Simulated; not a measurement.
# Magnetic order in a calculation of FeNiGe

FeNiGe in the hexagonal space group P6₃/mmc. Collinear spins, PBEsol. Red arrows stand for moments up, blue ones for moments down; the arrows' direction in space is only a way to draw them. Other atoms are drawn small. Thin lines mark a cell that repeats in the calculation.

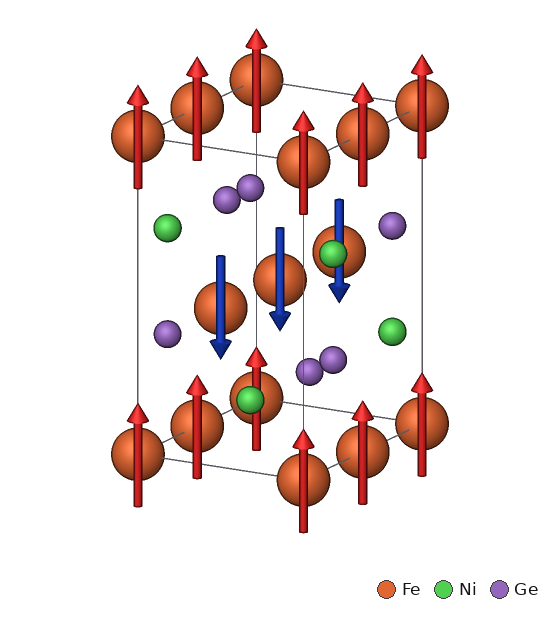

The Fe atoms carry 2.35 μB each, as the program attributes them to the atoms. Counted once each, as many moments point up as down, so the order is antiferromagnetic; the picture shows some atoms more than once. Seen from any one Fe atom, both Fe at 2.54 Å are parallel; of the 6 Fe at 4.07 Å, 2 are parallel and 4 antiparallel; of the 12 Fe at 4.80 Å, 4 are parallel and 8 antiparallel. Whether this order is the lowest in energy takes runs of other orders to tell.

The run (SCF, PBEsol, spin-polarised, FeNiGe, 12 atoms, k-mesh 10×5×8, cutoff 420 eV) took 81 s on 4 threads of Arm Neoverse V1, shared host.
